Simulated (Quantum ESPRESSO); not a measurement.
# FePt3 (Isoferroplatinum): cost and accuracy of the k mesh

Two starts of FePt3 (Isoferroplatinum) are run at each rung of the k mesh.

Main program and level: Quantum ESPRESSO 7.5; LDA; plane waves with GBRV 1.5 LDA potentials, no spin-orbit coupling (settings of the first rung).

### 1. Starting point

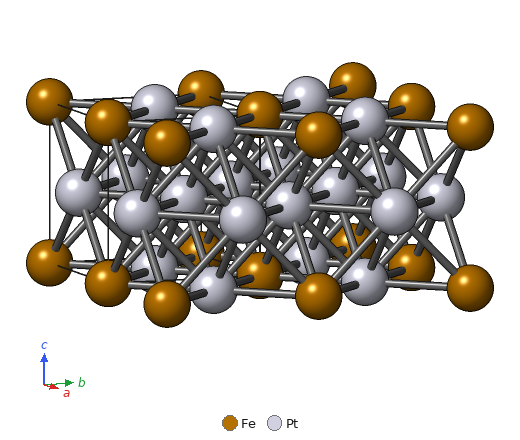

The starting structure, seen slightly off an axis (iron orange, platinum light grey). 2×2×1 cells are drawn. Some periodic images of atoms are drawn too.

The cell comes from the Crystallography Open Database.

### 2. Rung 1, start ferro +

Input file pw.in:

```
&CONTROL
  calculation = 'scf'
  prefix = 'pwscf'
  outdir = './tmp'
  pseudo_dir = './pseudo'
  disk_io = 'nowf'
/
&SYSTEM
  ibrav = 0
  celldm(1) = 8
  nat = 4
  ntyp = 2
  ecutwfc = 40
  ecutrho = 280
  nbnd = 43
  occupations = 'smearing'
  smearing = 'fd'
  degauss = 0.00999582
  nspin = 2
  starting_magnetization(1) = 0.175
  starting_magnetization(2) = 0
/
&ELECTRONS
  conv_thr = 8d-09
  electron_maxstep = 150
  mixing_beta = 0.3
/
ATOMIC_SPECIES
Fe     55.8450 fe_lda_v1.5.uspp.F.UPF
Pt    195.0840 pt_lda_v1.4.uspp.F.UPF
CELL_PARAMETERS alat
   0.9127377181942    0.0000000000000    0.0000000000000
   0.0000000000000    0.9127377181942    0.0000000000000
   0.0000000000000    0.0000000000000    0.9127377181942
ATOMIC_POSITIONS crystal
Fe      0.0000000000    0.0000000000    0.0000000000
Pt      0.0000000000    0.5000000000    0.5000000000
Pt      0.5000000000    0.0000000000    0.5000000000
Pt      0.5000000000    0.5000000000    0.0000000000
K_POINTS automatic
2 2 2 0 0 0
```

On the command line:

```sh
$ OMP_NUM_THREADS=1 mpirun -n 2 pw.x -in pw.in > pw.out
```

The log of the run:

```text
Program PWSCF v.7.5 starts

     Message from routine setup:
     using ibrav=0 with symmetry is DISCOURAGED, use correct ibrav instead

     R & G space division:  proc/nbgrp/npool/nimage =       2
     Subspace diagonalization in iterative solution of the eigenvalue problem:

     Parallelization info
     --------------------
     sticks:   dense  smooth     PW     G-vecs:    dense   smooth      PW
     Min         600     336    106                15514     6648    1162
     Max         601     337    107                15517     6653    1163
     Sum        1201     673    213                31031    13301    2325

     Using Slab Decomposition

     bravais-lattice index     =            0
     lattice parameter (alat)  =       8.0000  a.u.
     unit-cell volume          =     389.3211 (a.u.)^3
     number of atoms/cell      =            4
     number of atomic types    =            2
     number of electrons       =        64.00
     number of Kohn-Sham states=           43
     kinetic-energy cutoff     =      40.0000  Ry
     charge density cutoff     =     280.0000  Ry
     scf convergence threshold =      8.0E-09
     mixing beta               =       0.3000
     number of iterations used =            8  plain     mixing
     Exchange-correlation=  SLA  PZ   NOGX NOGC
                           (   1   1   0   0   0   0   0)

     celldm(1)=   8.000000  celldm(2)=   0.000000  celldm(3)=   0.000000
     celldm(4)=   0.000000  celldm(5)=   0.000000  celldm(6)=   0.000000

     crystal axes: (cart. coord. in units of alat)
               a(1) = (   0.912738   0.000000   0.000000 )
               a(2) = (   0.000000   0.912738   0.000000 )
               a(3) = (   0.000000   0.000000   0.912738 )

     reciprocal axes: (cart. coord. in units 2 pi/alat)
               b(1) = (  1.095605  0.000000  0.000000 )
               b(2) = (  0.000000  1.095605  0.000000 )
               b(3) = (  0.000000  0.000000  1.095605 )

     PseudoPot. # 1 for Fe read from file:
     fe_lda_v1.5.uspp.F.UPF
     Pseudo is Ultrasoft + core correction, Zval = 16.0

     PseudoPot. # 2 for Pt read from file:
     pt_lda_v1.4.uspp.F.UPF
     Pseudo is Ultrasoft + core correction, Zval = 16.0

     atomic species   valence    mass     pseudopotential
     Fe               16.00    55.84500     Fe( 1.00)
     Pt               16.00   195.08400     Pt( 1.00)

     Starting magnetic structure
     atomic species   magnetization
     Fe              0.175
     Pt              0.000

     48 Sym. Ops., with inversion, found

   Cartesian axes

     site n.     atom                  positions (alat units)
         1        Fe     tau(   1) = (   0.0000000   0.0000000   0.0000000  )
         2        Pt     tau(   2) = (   0.0000000   0.4563689   0.4563689  )
         3        Pt     tau(   3) = (   0.4563689   0.0000000   0.4563689  )
         4        Pt     tau(   4) = (   0.4563689   0.4563689   0.0000000  )

     number of k points=     4  Fermi-Dirac smearing, width (Ry)=  0.0100
                       cart. coord. in units 2pi/alat
        k(    1) = (   0.0000000   0.0000000   0.0000000), wk =   0.1250000
        k(    2) = (   0.0000000   0.0000000  -0.5478025), wk =   0.3750000
        k(    3) = (   0.0000000  -0.5478025  -0.5478025), wk =   0.3750000
        k(    4) = (  -0.5478025  -0.5478025  -0.5478025), wk =   0.1250000

     Dense  grid:    31031 G-vectors     FFT dimensions: (  40,  40,  40)

     Smooth grid:    13301 G-vectors     FFT dimensions: (  30,  30,  30)

     Check: negative core charge=   -0.000015
     Generating pointlists ...
     new r_m :   0.2662 (alat units)  2.1298 (a.u.) for type    1
     new r_m :   0.2662 (alat units)  2.1298 (a.u.) for type    2

     Initial potential from superposition of free atoms

     starting charge      61.5000, renormalised to      64.0000

     negative rho (up, down):  2.709E-01 2.710E-01
     Starting wfcs are   49 randomized atomic wfcs

     Self-consistent Calculation

     iteration #  1     ecut=    40.00 Ry     beta= 0.30
     Davidson diagonalization with overlap
     ethr =  1.00E-02,  avg # of iterations =  3.0

     negative rho (up, down):  2.538E-01 2.534E-01

     total energy              =    -878.63346238 Ry
     estimated scf accuracy    <      14.19664273 Ry

     total magnetization       =     1.16 Bohr mag/cell
     absolute magnetization    =     1.23 Bohr mag/cell

     iteration #  2     ecut=    40.00 Ry     beta= 0.30
     Davidson diagonalization with overlap
     ethr =  1.00E-02,  avg # of iterations =  2.8

     negative rho (up, down):  2.542E-01 2.537E-01

     total energy              =    -881.20544032 Ry
     estimated scf accuracy    <      31.07687061 Ry

     total magnetization       =     0.34 Bohr mag/cell
     absolute magnetization    =     0.35 Bohr mag/cell

     [... further iterations left out ...]

     iteration # 18     ecut=    40.00 Ry     beta= 0.30
     Davidson diagonalization with overlap
     ethr =  8.03E-11,  avg # of iterations =  3.1

     negative rho (up, down):  2.473E-01 2.422E-01

     total energy              =    -882.75585286 Ry
     estimated scf accuracy    <       0.00000001 Ry

     total magnetization       =     3.40 Bohr mag/cell
     absolute magnetization    =     3.53 Bohr mag/cell

     iteration # 19     ecut=    40.00 Ry     beta= 0.30
     Davidson diagonalization with overlap
     ethr =  2.19E-11,  avg # of iterations =  1.9

     negative rho (up, down):  2.473E-01 2.422E-01

     Magnetic moment per site  (integrated on atomic sphere of radius R)
     atom   1 (R=0.266)  charge= 14.8073  magn=  2.9175
     atom   2 (R=0.266)  charge= 13.9372  magn=  0.1673
     atom   3 (R=0.266)  charge= 13.9372  magn=  0.1673
     atom   4 (R=0.266)  charge= 13.9372  magn=  0.1673

     End of self-consistent calculation

     [... lines left out ...]
     the Fermi energy is    21.2107 ev

!    total energy              =    -882.75585287 Ry
     estimated scf accuracy    <          4.6E-09 Ry
     smearing contrib. (-TS)   =      -0.02651420 Ry
     internal energy E=F+TS    =    -882.72933866 Ry

     The total energy is F=E-TS. E is the sum of the following terms:
     one-electron contribution =    -184.85872368 Ry
     hartree contribution      =     144.24616986 Ry
     xc contribution           =    -199.14746979 Ry
     ewald contribution        =    -642.96931505 Ry

     total magnetization       =     3.40 Bohr mag/cell
     absolute magnetization    =     3.53 Bohr mag/cell

     convergence has been achieved in  19 iterations

=------------------------------------------------------------------------------=
   JOB DONE.
=------------------------------------------------------------------------------=
```

Elapsed: 15 s, on 2 MPI ranks of Arm Neoverse V1, shared host; peak memory 0.21 GiB; 31 s of CPU time.

Spin moment in the atom's sphere by atom:

| atom | spin moment in the atom's sphere (μB) |
| --- | --- |
| Fe1 | 2.92 |
| Pt2 | 0.17 |
| Pt3 | 0.17 |
| Pt4 | 0.17 |

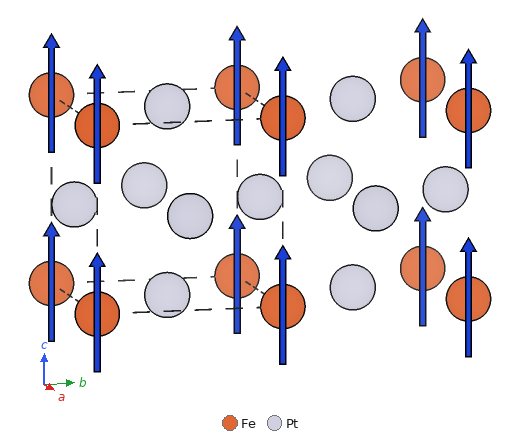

Spin moment in the atom's sphere as arrows, the longest 2.92 μB. Up and down stand for the sign. Arrows give size and sign along the axis of quantisation, drawn up and down the page. 1×2×1 cells are drawn. Some periodic images of atoms are drawn too.

This step gave:

```yaml
magnetization: 3.403 μB
final_state: ferromagnetic
```

### 3. Rung 1, start antiferro q=(0,1/2,1/2) +-

The wavevector q is in fractions of the reciprocal vectors of the crystal's primitive cell, as the cells of these inputs are built from it; moments change sign between cells as cos(2π q·R).

Input file pw.in:

```
&CONTROL
  calculation = 'scf'
  prefix = 'pwscf'
  outdir = './tmp'
  pseudo_dir = './pseudo'
  disk_io = 'nowf'
/
&SYSTEM
  ibrav = 0
  celldm(1) = 8
  nat = 8
  ntyp = 3
  ecutwfc = 40
  ecutrho = 280
  nbnd = 79
  occupations = 'smearing'
  smearing = 'fd'
  degauss = 0.00999582
  nspin = 2
  starting_magnetization(1) = 0.175
  starting_magnetization(2) = -0.175
  starting_magnetization(3) = 0
/
&ELECTRONS
  conv_thr = 1.6d-08
  electron_maxstep = 150
  mixing_beta = 0.3
/
ATOMIC_SPECIES
Fe1    55.8450 fe_lda_v1.5.uspp.F.UPF
Fe2    55.8450 fe_lda_v1.5.uspp.F.UPF
Pt    195.0840 pt_lda_v1.4.uspp.F.UPF
CELL_PARAMETERS alat
   0.9127377181942    0.0000000000000    0.0000000000000
   0.0000000000000    1.8254754363885    0.0000000000000
   0.0000000000000    0.9127377181942    0.9127377181942
ATOMIC_POSITIONS crystal
Fe1     0.0000000000    0.0000000000    0.0000000000
Fe2     0.0000000000    0.5000000000    0.0000000000
Pt      0.0000000000    0.0000000000    0.5000000000
Pt      0.0000000000    0.5000000000    0.5000000000
Pt      0.5000000000    0.7500000000    0.5000000000
Pt      0.5000000000    0.2500000000    0.5000000000
Pt      0.5000000000    0.2500000000    0.0000000000
Pt      0.5000000000    0.7500000000    0.0000000000
K_POINTS automatic
2 1 2 0 0 0
```

The log of the run:

```text
     [... lines left out ...]
Program PWSCF v.7.5 starts
     [... lines left out ...]
     number of atoms/cell      =            8
     [... lines left out ...]
     number of electrons       =       128.00
     number of Kohn-Sham states=           79
     kinetic-energy cutoff     =      40.0000  Ry
     charge density cutoff     =     280.0000  Ry
     scf convergence threshold =      1.6E-08
     [... lines left out ...]
     16 Sym. Ops., with inversion, found
     [... lines left out ...]
     number of k points=     4  Fermi-Dirac smearing, width (Ry)=  0.0100
     [... lines left out ...]
     iteration # 20     ecut=    40.00 Ry     beta= 0.30
     [... lines left out ...]
     Magnetic moment per site  (integrated on atomic sphere of radius R)
     atom   1 (R=0.266)  charge= 14.7908  magn=  3.1288
     atom   2 (R=0.266)  charge= 14.7909  magn= -3.1288
     atom   3 (R=0.266)  charge= 13.9433  magn=  0.0000
     atom   4 (R=0.266)  charge= 13.9433  magn=  0.0000
     atom   5 (R=0.266)  charge= 13.9336  magn=  0.0000
     atom   6 (R=0.266)  charge= 13.9336  magn=  0.0000
     atom   7 (R=0.266)  charge= 13.9336  magn=  0.0000
     atom   8 (R=0.266)  charge= 13.9336  magn=  0.0000
     [... lines left out ...]
     the Fermi energy is    21.2347 ev
!    total energy              =   -1765.55536014 Ry
     estimated scf accuracy    <          4.2E-09 Ry
     smearing contrib. (-TS)   =      -0.03887278 Ry
     [... lines left out ...]
     total magnetization       =     0.00 Bohr mag/cell
     absolute magnetization    =     6.73 Bohr mag/cell
     convergence has been achieved in  20 iterations
```

Elapsed: 70 s, on 2 MPI ranks; peak memory 0.37 GiB.

Spin moment in the atom's sphere by atom:

```csv
atom,spin moment in the atom's sphere (μB)
Fe1,3.13
Fe2,-3.13
Pt3,0.00
Pt4,0.00
Pt5,0.00
Pt6,0.00
Pt7,0.00
Pt8,0.00
```

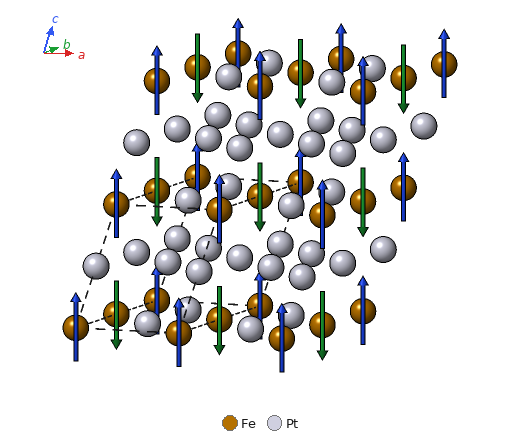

Spin moment in the atom's sphere as arrows, the longest 3.13 μB. Up and down stand for the sign. Arrows give size and sign along the axis of quantisation, drawn up and down the page. The two directions have two colours. 2×1×2 cells are drawn. Some periodic images of atoms are drawn too.

Numbers from this step:

| Item | Value |
| --- | --- |
| magnetization | 0 μB |
| final state | antiferromagnetic |

### 4. Rung 2, start ferro +

Input file pw.in:

```
&CONTROL
  calculation = 'scf'
  prefix = 'pwscf'
  outdir = './tmp'
  pseudo_dir = './pseudo'
  disk_io = 'nowf'
/
&SYSTEM
  ibrav = 0
  celldm(1) = 8
  nat = 4
  ntyp = 2
  ecutwfc = 40
  ecutrho = 280
  nbnd = 43
  occupations = 'smearing'
  smearing = 'fd'
  degauss = 0.00999582
  nspin = 2
  starting_magnetization(1) = 0.175
  starting_magnetization(2) = 0
/
&ELECTRONS
  conv_thr = 8d-09
  electron_maxstep = 150
  mixing_beta = 0.3
/
ATOMIC_SPECIES
Fe     55.8450 fe_lda_v1.5.uspp.F.UPF
Pt    195.0840 pt_lda_v1.4.uspp.F.UPF
CELL_PARAMETERS alat
   0.9127377181942    0.0000000000000    0.0000000000000
   0.0000000000000    0.9127377181942    0.0000000000000
   0.0000000000000    0.0000000000000    0.9127377181942
ATOMIC_POSITIONS crystal
Fe      0.0000000000    0.0000000000    0.0000000000
Pt      0.0000000000    0.5000000000    0.5000000000
Pt      0.5000000000    0.0000000000    0.5000000000
Pt      0.5000000000    0.5000000000    0.0000000000
K_POINTS automatic
4 4 4 0 0 0
```

On the command line:

```sh
$ OMP_NUM_THREADS=1 mpirun -n 2 pw.x -nk 2 -in pw.in > pw.out
```

The log of the run:

```text
     [... lines left out ...]
Program PWSCF v.7.5 starts
     [... lines left out ...]
     number of atoms/cell      =            4
     [... lines left out ...]
     number of electrons       =        64.00
     number of Kohn-Sham states=           43
     kinetic-energy cutoff     =      40.0000  Ry
     charge density cutoff     =     280.0000  Ry
     scf convergence threshold =      8.0E-09
     [... lines left out ...]
     48 Sym. Ops., with inversion, found
     [... lines left out ...]
     number of k points=    10  Fermi-Dirac smearing, width (Ry)=  0.0100
     [... lines left out ...]
     iteration # 17     ecut=    40.00 Ry     beta= 0.30
     [... lines left out ...]
     Magnetic moment per site  (integrated on atomic sphere of radius R)
     atom   1 (R=0.266)  charge= 14.7742  magn=  3.2000
     atom   2 (R=0.266)  charge= 13.9668  magn=  0.3316
     atom   3 (R=0.266)  charge= 13.9668  magn=  0.3316
     atom   4 (R=0.266)  charge= 13.9668  magn=  0.3316
     [... lines left out ...]
     the Fermi energy is    21.1072 ev
!    total energy              =    -882.77738573 Ry
     estimated scf accuracy    <          1.2E-09 Ry
     smearing contrib. (-TS)   =      -0.01570822 Ry
     [... lines left out ...]
     total magnetization       =     4.20 Bohr mag/cell
     absolute magnetization    =     4.29 Bohr mag/cell
     convergence has been achieved in  17 iterations
```

Wall time 23 s (2 MPI ranks); peak memory 0.24 GiB; 46 s of CPU time.

Numbers from this step:

```
magnetization  : 4.196 μB
final state    : ferromagnetic
largest moment : 3.200 μB
```

### 5. Rung 2, start antiferro q=(0,1/2,1/2) +-

Input file pw.in:

```
&CONTROL
  calculation = 'scf'
  prefix = 'pwscf'
  outdir = './tmp'
  pseudo_dir = './pseudo'
  disk_io = 'nowf'
/
&SYSTEM
  ibrav = 0
  celldm(1) = 8
  nat = 8
  ntyp = 3
  ecutwfc = 40
  ecutrho = 280
  nbnd = 79
  occupations = 'smearing'
  smearing = 'fd'
  degauss = 0.00999582
  nspin = 2
  starting_magnetization(1) = 0.175
  starting_magnetization(2) = -0.175
  starting_magnetization(3) = 0
/
&ELECTRONS
  conv_thr = 1.6d-08
  electron_maxstep = 150
  mixing_beta = 0.3
/
ATOMIC_SPECIES
Fe1    55.8450 fe_lda_v1.5.uspp.F.UPF
Fe2    55.8450 fe_lda_v1.5.uspp.F.UPF
Pt    195.0840 pt_lda_v1.4.uspp.F.UPF
CELL_PARAMETERS alat
   0.9127377181942    0.0000000000000    0.0000000000000
   0.0000000000000    1.8254754363885    0.0000000000000
   0.0000000000000    0.9127377181942    0.9127377181942
ATOMIC_POSITIONS crystal
Fe1     0.0000000000    0.0000000000    0.0000000000
Fe2     0.0000000000    0.5000000000    0.0000000000
Pt      0.0000000000    0.0000000000    0.5000000000
Pt      0.0000000000    0.5000000000    0.5000000000
Pt      0.5000000000    0.7500000000    0.5000000000
Pt      0.5000000000    0.2500000000    0.5000000000
Pt      0.5000000000    0.2500000000    0.0000000000
Pt      0.5000000000    0.7500000000    0.0000000000
K_POINTS automatic
4 2 4 0 0 0
```

The log of the run:

```text
     [... lines left out ...]
Program PWSCF v.7.5 starts
     [... lines left out ...]
     number of atoms/cell      =            8
     [... lines left out ...]
     number of electrons       =       128.00
     number of Kohn-Sham states=           79
     kinetic-energy cutoff     =      40.0000  Ry
     charge density cutoff     =     280.0000  Ry
     scf convergence threshold =      1.6E-08
     [... lines left out ...]
     16 Sym. Ops., with inversion, found
     [... lines left out ...]
     number of k points=    12  Fermi-Dirac smearing, width (Ry)=  0.0100
     [... lines left out ...]
     iteration # 19     ecut=    40.00 Ry     beta= 0.30
     [... lines left out ...]
     Magnetic moment per site  (integrated on atomic sphere of radius R)
     atom   1 (R=0.266)  charge= 14.7715  magn=  3.2285
     atom   2 (R=0.266)  charge= 14.7715  magn= -3.2285
     atom   3 (R=0.266)  charge= 13.9673  magn= -0.0000
     atom   4 (R=0.266)  charge= 13.9673  magn= -0.0000
     atom   5 (R=0.266)  charge= 13.9630  magn= -0.0000
     atom   6 (R=0.266)  charge= 13.9630  magn= -0.0000
     atom   7 (R=0.266)  charge= 13.9630  magn= -0.0000
     atom   8 (R=0.266)  charge= 13.9630  magn= -0.0000
     [... lines left out ...]
     the Fermi energy is    21.0679 ev
!    total energy              =   -1765.56139355 Ry
     estimated scf accuracy    <          9.7E-09 Ry
     smearing contrib. (-TS)   =      -0.02844446 Ry
     [... lines left out ...]
     total magnetization       =    -0.00 Bohr mag/cell
     absolute magnetization    =     6.96 Bohr mag/cell
     convergence has been achieved in  19 iterations
```

It took 2.5 min on 2 MPI ranks; peak memory 0.47 GiB; 4.9 min of CPU time.

This step gave:

```yaml
magnetization: 0 μB
final_state: antiferromagnetic
largest_moment: 3.229 μB
```

### 6. Rung 3, start ferro +

Input file pw.in:

```
&CONTROL
  calculation = 'scf'
  prefix = 'pwscf'
  outdir = './tmp'
  pseudo_dir = './pseudo'
  disk_io = 'nowf'
/
&SYSTEM
  ibrav = 0
  celldm(1) = 8
  nat = 4
  ntyp = 2
  ecutwfc = 40
  ecutrho = 280
  nbnd = 43
  occupations = 'smearing'
  smearing = 'fd'
  degauss = 0.00999582
  nspin = 2
  starting_magnetization(1) = 0.175
  starting_magnetization(2) = 0
/
&ELECTRONS
  conv_thr = 8d-09
  electron_maxstep = 150
  mixing_beta = 0.3
/
ATOMIC_SPECIES
Fe     55.8450 fe_lda_v1.5.uspp.F.UPF
Pt    195.0840 pt_lda_v1.4.uspp.F.UPF
CELL_PARAMETERS alat
   0.9127377181942    0.0000000000000    0.0000000000000
   0.0000000000000    0.9127377181942    0.0000000000000
   0.0000000000000    0.0000000000000    0.9127377181942
ATOMIC_POSITIONS crystal
Fe      0.0000000000    0.0000000000    0.0000000000
Pt      0.0000000000    0.5000000000    0.5000000000
Pt      0.5000000000    0.0000000000    0.5000000000
Pt      0.5000000000    0.5000000000    0.0000000000
K_POINTS automatic
6 6 6 0 0 0
```

The log of the run:

```text
     [... lines left out ...]
Program PWSCF v.7.5 starts
     [... lines left out ...]
     number of atoms/cell      =            4
     [... lines left out ...]
     number of electrons       =        64.00
     number of Kohn-Sham states=           43
     kinetic-energy cutoff     =      40.0000  Ry
     charge density cutoff     =     280.0000  Ry
     scf convergence threshold =      8.0E-09
     [... lines left out ...]
     48 Sym. Ops., with inversion, found
     [... lines left out ...]
     number of k points=    20  Fermi-Dirac smearing, width (Ry)=  0.0100
     [... lines left out ...]
     iteration # 18     ecut=    40.00 Ry     beta= 0.30
     [... lines left out ...]
     Magnetic moment per site  (integrated on atomic sphere of radius R)
     atom   1 (R=0.266)  charge= 14.7824  magn=  3.1562
     atom   2 (R=0.266)  charge= 13.9689  magn=  0.3141
     atom   3 (R=0.266)  charge= 13.9689  magn=  0.3141
     atom   4 (R=0.266)  charge= 13.9689  magn=  0.3141
     [... lines left out ...]
     the Fermi energy is    21.1696 ev
!    total energy              =    -882.77116884 Ry
     estimated scf accuracy    <          1.0E-09 Ry
     smearing contrib. (-TS)   =      -0.02067480 Ry
     [... lines left out ...]
     total magnetization       =     4.09 Bohr mag/cell
     absolute magnetization    =     4.20 Bohr mag/cell
     convergence has been achieved in  18 iterations
```

It took 42 s on 2 MPI ranks; peak memory 0.27 GiB.

This step gave:

```
magnetization  : 4.091 μB
final state    : ferromagnetic
largest moment : 3.156 μB
```

(Part 1 of 2 ends here.)

[Logs and program files are shortened in this print: banners, set-up blocks, solver, clock and traceback lines can be left out without a mark of their own.]

[Logs are printed without paths, hosts, clocks, repeated set-up lines and the standing remarks that a program may print on its own settings, such as how far it seeks lower states.]

[Hosts, paths, dates, database ids (printed as entryN), source tags and the programs' standing remarks are cut or masked in the printed files.]

[Where a cell is said to come from a database of computed structures, the database is the Materials Project.]
